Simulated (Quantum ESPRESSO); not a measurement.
**SiC (Moissanite 3C): phonons by level of theory**

Aim: how far do the phonons of SiC (Moissanite 3C) hang on the functional and the potentials?

Program: Quantum ESPRESSO 7.5. Level of theory: DFT LDA, scalar-relativistic, plane waves, PseudoDojo norm-conserving pseudopotentials. Results are calculated unless marked as measured.

**Measured values to reproduce.**

For SiC, 3C polytype (zincblende) (single crystals from silicon oxide and carbon black reaction at 2800 K, annealed in air), “On melting of silicon carbide under pressure” (2012, arxiv:1210.3244) quotes earlier work: lattice constant a (a of cubic 3C-SiC starting crystals) 4.357 Å [Starting-material characterisation; no method, uncertainty or temperature given].

“Infrared properties of SiC particles” (1999, arxiv:astro-ph/9903031) quotes from earlier work for SiC, 3C (beta, cubic zinc blende) (literature average; scatter up to 0.2): ε∞ (high-frequency dielectric constant) 6.49 [average of published experimental values; polytype label garbled in the row, 3C inferred …].

For SiC, 3C (zinc blende) (high-purity CVD 3C-SiC wafer, 292 K), “Optical properties of silicon carbide for astrophysical applications I. New laboratory infrared reflectance spectra and optical constants” (2008, arxiv:0803.1210) gives, by FTIR reflectance, classical dispersion analysis: infrared mode (TO at Gamma) about 797.5 cm⁻¹ [TO position from reflectance band and dispersion fit; imperfect surface polish].

### 1. Starting point

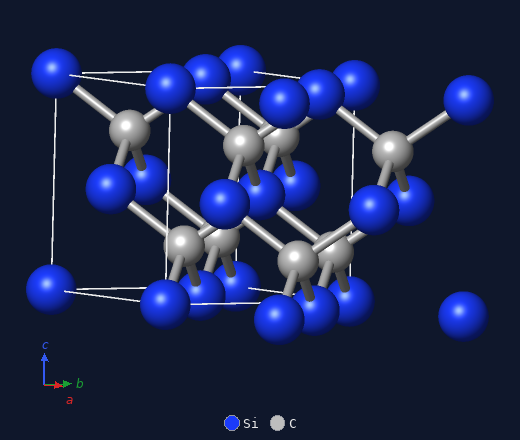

The starting structure, seen slightly off an axis (silicon blue, carbon light grey). 2×1×1 cells are drawn. This picture shows the conventional cell, with its axes. Bonds to atoms that aren't drawn are left out. Some periodic images of atoms are drawn too.

### 2. A probe with smearing

Before anything dear is run, a loose run with smearing shows whether this is a metal and how far the cell is from rest.

Contents of probe.in:

```
&control
   calculation = 'scf'
   prefix = 'x'
   outdir = './tmp'
   pseudo_dir = './pseudo'
   tprnfor = .true.
   tstress = .true.
   verbosity = 'high'
/
&system
   ibrav = 0
   nat = 2
   ntyp = 2
   ecutwfc = 82.0
   occupations = 'smearing'
   smearing = 'gaussian'
   degauss = 0.01
/
&electrons
   conv_thr = 1.0d-07
   mixing_beta = 0.7
   electron_maxstep = 100
/
ATOMIC_SPECIES
 Si     28.0850  Si.upf
 C      12.0110  C.upf
CELL_PARAMETERS angstrom
     0.000000000    2.179000000    2.179000000
     2.179000000    0.000000000    2.179000000
     2.179000000    2.179000000    0.000000000
ATOMIC_POSITIONS crystal
 Si     0.000000000   0.000000000   0.000000000
 C      0.250000000   0.250000000   0.250000000
K_POINTS automatic
 8 8 8 0 0 0
```

On the command line:

```
$ OMP_NUM_THREADS=1 mpirun -n 4 pw.x -nk 4 -in probe.in > probe.out
```

Then come: relaxation; self-consistent run for the response; zone-centre response; modes with the sum rule; the LO-TO splitting (1 0 0); relaxation, PBE, PseudoDojo NC; self-consistent run for the response, PBE, PseudoDojo NC; zone-centre response, PBE, PseudoDojo NC; modes with the sum rule, PBE, PseudoDojo NC; check by a frozen phonon, PBE, PseudoDojo NC; modes along a direction of q (0 0 1); relaxation, PBEsol, PseudoDojo NC; ground state, PBEsol, PseudoDojo NC; linear response at Γ, PBEsol, PseudoDojo NC; zone-centre analysis, PBEsol, PseudoDojo NC; check by a frozen phonon, PBEsol, PseudoDojo NC; all levels side by side. Settings of the main run: cutoff 82 Ry, 10×10×10 k-mesh, fixed occupations, response threshold 1.00e-18, field response on, q point (0, 0, 0).

Q: Predict the highest optical zone-centre mode and highest mode moved by the LO-TO term.

Counted from their means, the levels span 3.7 % in volume and 2.7 % in the highest listed mode. Levels with a larger cell give a softer mode. At the LDA level the optical modes of SiC (Moissanite 3C) at the zone centre (no LO-TO term) lie at 798 cm⁻¹. Along the directions run, the highest mode that the macroscopic field moves lies at 973 cm⁻¹.

| Quantity | Value |
| --- | --- |
| volume per atom | 10.1 Å³ |
| gap on the k-mesh | 1.31 eV |
| highest optical zone-centre mode (no LO-TO term) | 798.1 cm⁻¹ |
| highest mode moved by the LO-TO term | 973.4 cm⁻¹ |
| mean high-frequency dielectric constant | 6.91 |
| largest Born charge in size (third of the trace) | 2.73 e |
| mean static dielectric constant | 10.3 |
| imaginary optical modes at the zone centre, first level (no q mesh in this session) | none |
| highest listed optical mode, LDA with PseudoDojo NC | 798.1 cm⁻¹ |
| highest listed optical mode, PBE with PseudoDojo NC | 777.0 cm⁻¹ |
| highest listed optical mode, PBEsol with PseudoDojo NC | 788.7 cm⁻¹ |

Lattice motion raises the mean dielectric constant from 6.908 to 10.27. The Lyddane-Sachs-Teller relation holds: (ωLO/ωTO)² is 1.49 and ε₀/ε∞ is 1.49. These are harmonic frequencies at zero temperature: anharmonic shifts and linewidths and thermal expansion are left out.

Computed beside measured:

```
                         quantity  measured  LDA PseudoDojo norm-conserving, Quantum ESPRESSO  PBE PseudoDojo norm-conserving, Quantum ESPRESSO  PBEsol PseudoDojo norm-conserving, Quantum ESPRESSO
           lattice constant a (Å)     4.357                                    4.326 (-0.7 %)                                    4.380 (+0.5 %)                                       4.357 (+0.0 %)
          ε∞ (mean of the tensor)      6.49                                     6.91 (+6.4 %)                                     6.99 (+7.7 %)                                        7.06 (+8.7 %)
infrared mode, TO at Gamma (cm⁻¹)     797.5                                      798 (+0.1 %)                                      777 (-2.6 %)                                         789 (-1.1 %)
```

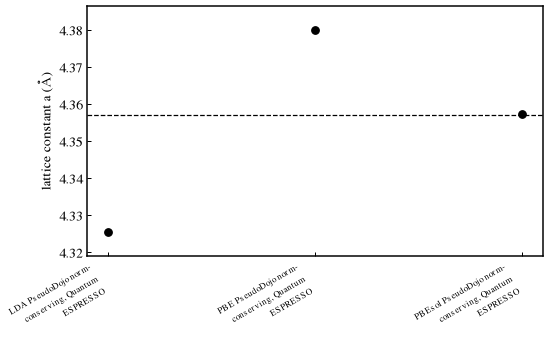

The lattice constant a by level; the dashed line is the measured value.

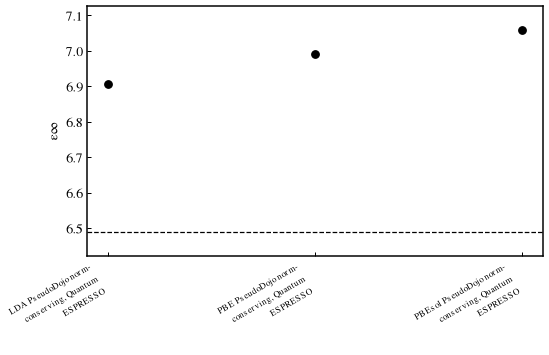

The ε∞ by level; the dashed line is the measured value.

Measured values from arxiv:1210.3244 (2012), arxiv:astro-ph/9903031 (1999) and arxiv:0803.1210 (2008).

How well it matches: The lattice constant a is off by -0.7 % at LDA PseudoDojo norm-conserving, Quantum ESPRESSO: fair agreement. Of the levels listed, nearest comes PBEsol PseudoDojo norm-conserving, Quantum ESPRESSO (+0.0 %). The ε∞ is off by +6.4 % at LDA PseudoDojo norm-conserving, Quantum ESPRESSO: good agreement. The infrared mode is off by +0.1 % at LDA PseudoDojo norm-conserving, Quantum ESPRESSO: good agreement. The grades are ours: good and fair within 0.7 and 1.5 % for the lattice constant a, 7 and 18 % for the ε∞ and 3 and 7 % for the infrared mode. Zero-point motion and thermal expansion (measured at up to 292 K) are not in the computed lattice constants and infrared mode.

Measured cost of this study's runs, whether or not they are used above (SiC, 2 atoms), on shared hosts:

| program | run | level | k-mesh | cutoff | hardware | runs | wall time |
| --- | --- | --- | --- | --- | --- | --- | --- |
| Quantum ESPRESSO's pw.x | SCF | LDA | 8×8×8 | 82 Ry | 4 MPI ranks of Intel Xeon at 2.70GHz | 1 | 2.9 s |
| Quantum ESPRESSO's pw.x | cell relaxation | LDA | 10×10×10 | 98 Ry | 4 MPI ranks of Intel Xeon at 2.70GHz | 1 | 35 s |
| Quantum ESPRESSO's pw.x | SCF | LDA | 10×10×10 | 82 Ry | 4 MPI ranks of Intel Xeon at 2.70GHz | 1 | 11 s |
| Quantum ESPRESSO's ph.x | phonons by linear response | LDA | 10×10×10 | 82 Ry | 4 MPI ranks of Intel Xeon at 2.70GHz | 1 | 58 s |
| Quantum ESPRESSO's dynmat.x | zone-centre modes, IR and Raman | LDA | 10×10×10 | 82 Ry | 1 thread of Intel Xeon at 2.70GHz | 2 | 0.72 to 0.73 s each |
| Quantum ESPRESSO's pw.x | cell relaxation | PBE | 10×10×10 | 98 Ry | 4 MPI ranks of Intel Xeon at 2.70GHz | 1 | 26 s |
| Quantum ESPRESSO's pw.x | SCF | PBE | 10×10×10 | 82 Ry | 4 MPI ranks of Intel Xeon at 2.70GHz | 2 | 7.9 to 13 s each |
| Quantum ESPRESSO's ph.x | phonons by linear response | PBE | 10×10×10 | 82 Ry | 4 MPI ranks of Intel Xeon at 2.70GHz | 1 | 56 s |
| Quantum ESPRESSO's dynmat.x | zone-centre modes, IR and Raman | PBE | 10×10×10 | 82 Ry | 1 thread of Intel Xeon at 2.70GHz | 2 | 0.68 to 0.69 s each |
| Quantum ESPRESSO's pw.x | cell relaxation | PBEsol | 10×10×10 | 98 Ry | 4 MPI ranks of Intel Xeon at 2.70GHz | 1 | 28 s |
| Quantum ESPRESSO's pw.x | SCF | PBEsol | 10×10×10 | 82 Ry | 4 MPI ranks of Intel Xeon at 2.70GHz | 2 | 8.1 to 12 s each |
| Quantum ESPRESSO's ph.x | phonons by linear response | PBEsol | 10×10×10 | 82 Ry | 4 MPI ranks of Intel Xeon at 2.70GHz | 1 | 47 s |
| Quantum ESPRESSO's dynmat.x | zone-centre modes, IR and Raman | PBEsol | 10×10×10 | 82 Ry | 1 thread of Intel Xeon at 2.70GHz | 2 | 0.71 to 0.89 s each |

Each time is that of one step. Some steps read the files of earlier runs, which need not all be listed here.

[Host names and launcher messages were left out of these logs when they were recorded.]

[Logs are printed without paths, hosts, clocks, repeated set-up lines and the standing remarks that a program may print on its own settings, such as how far it seeks lower states.]

[Hosts, paths, dates, database ids (printed as entryN), source tags and the programs' standing remarks are cut or masked in the printed files.]
